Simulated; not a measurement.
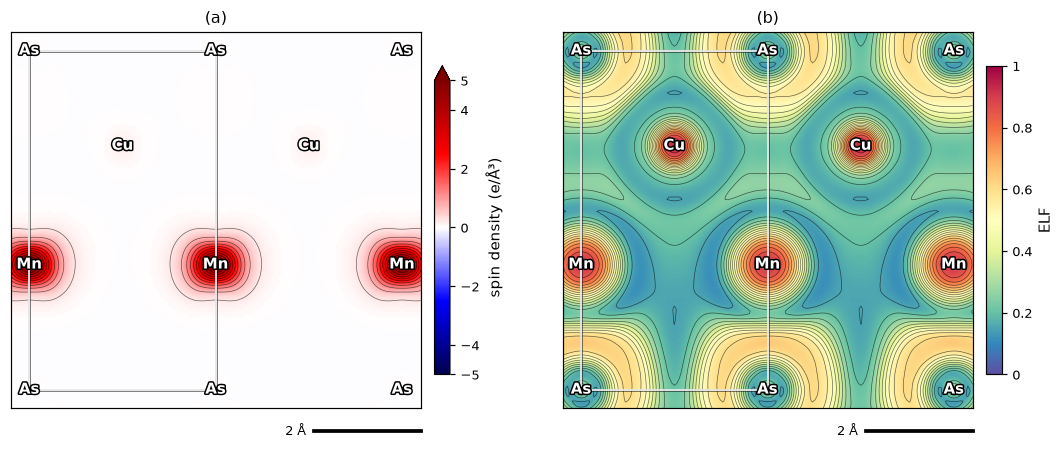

Figure 1: MnCuAs. (a) magnetisation density (up minus down); (b) ELF on the (010) plane of the conventional cell.

Space group P4/nmm; a structure from a database of computed crystals, not necessarily the ambient phase; computed pressure about 10 GPa in this cell; the SCF solution may not be the lowest one; the program warned that another magnetic order may lie lower; spin-polarised.

Computed with Kohn-Sham DFT of a periodic cell, PBE, built-in PAW.

```cif
data_structure
_symmetry_space_group_name_H-M 'P 1'
_symmetry_Int_Tables_number 1
_cell_length_a 3.4942
_cell_length_b 3.4942
_cell_length_c 6.3575
_cell_angle_alpha 90.000
_cell_angle_beta 90.000
_cell_angle_gamma 90.000
_cell_volume 77.62
loop_
_atom_site_label
_atom_site_type_symbol
_atom_site_fract_x
_atom_site_fract_y
_atom_site_fract_z
_atom_site_occupancy
As1 As 0.50000 0.00000 0.21914 1
As2 As 0.00000 0.50000 0.78086 1
Cu1 Cu 0.50000 0.50000 0.50000 1
Cu2 Cu 0.00000 0.00000 0.50000 1
Mn1 Mn 0.50000 0.00000 0.85042 1
Mn2 Mn 0.00000 0.50000 0.14958 1
```

### Describe what can be read from this map.

The plane passes through As, Cu and Mn nuclei.
Mn–As (2.34 Å): the ELF is about 0.45 at the midpoint.
Cu–As (2.50 Å): the ELF is about 0.40 at the midpoint.
The features right at Cu and Mn lie inside the PAW spheres, where the map follows smoothed inner orbitals and isn't to be read closely.
The spin density sits on Mn: +2.4 μB (×2) in one cell of 6 atoms: parallel moments (a ferromagnetic arrangement) in this solution. The cell of the calculation (6 atoms) carries 5.1 μB of net spin moment.

Cost: the PBE cell relaxation behind this (6 atoms in its input) took 2.4 min on 2 threads of Arm Neoverse V1, with a peak memory of 0.61 GiB. Launch command: `dft run input.yaml --threads 2 --pin off --max-ram 5632MiB --backend cpu --events-out ev --progress --plain --runs-dir out`. The host was shared, so the time is rough. The program was a development build.
